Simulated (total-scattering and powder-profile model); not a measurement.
# Peak widths in the powder pattern of Co₃Mo: size and strain

Co₃Mo, cubic, space group Pm3̄m (No. 221), with a = 3.563 Å (computed by DFT). The lines were simulated for neutrons of 2.41 Å with everything equal but the crystallites: large ones, ones of 8 nm and 5 nm, and ones with a microstrain of 0.4 %. The left panel shows the shape that the simulation gives one line, without its neighbours; the right one shows the widths of all lines.

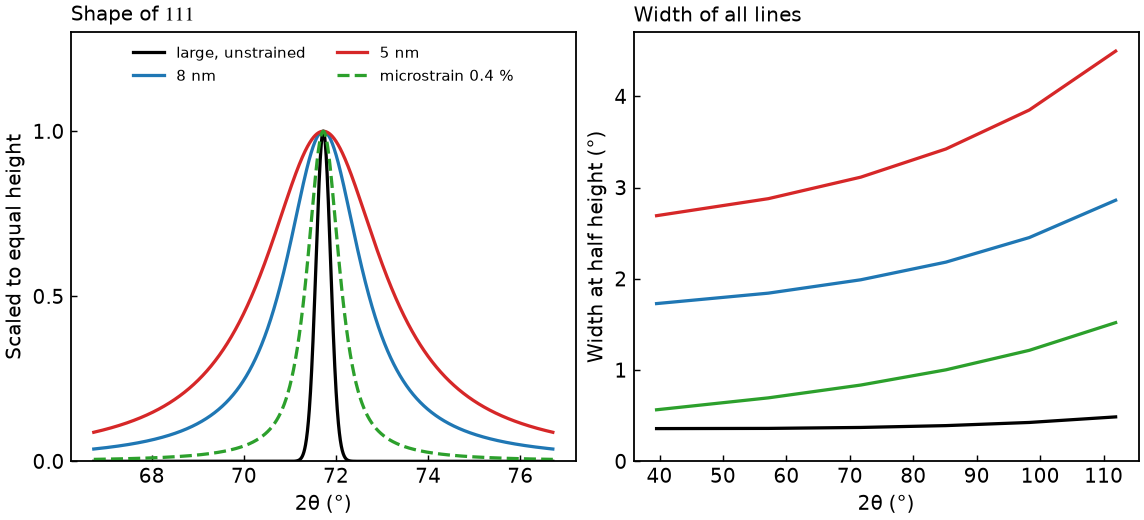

(111) at 71.7° is 0.371° wide for large, unstrained crystallites, which is the instrument's share, and 3.114° for crystallites of 5 nm. Scherrer's formula D = 0.9λ/(β cos θ), with the difference of 2.743° as β, gives 5.6 nm against the 5 nm put in; the two widths don't simply add, since the instrument's part is Gaussian and that of the size Lorentzian. Microstrain, a spread of the lattice constants, broadens lines by 4ε tan θ and so acts most at high angles (0.565° to 1.520° wide over this range at 0.4 %), while the size broadens them by 1/cos θ, nearly evenly at low angles. That difference tells the two apart. The run says nothing on whether this crystal structure is the stable one.

Measured cost of a run of the study that this comes from (pymatgen, X-ray powder pattern, Co3Mo): 1.2 s on 1 thread of Arm Neoverse V2, shared host.
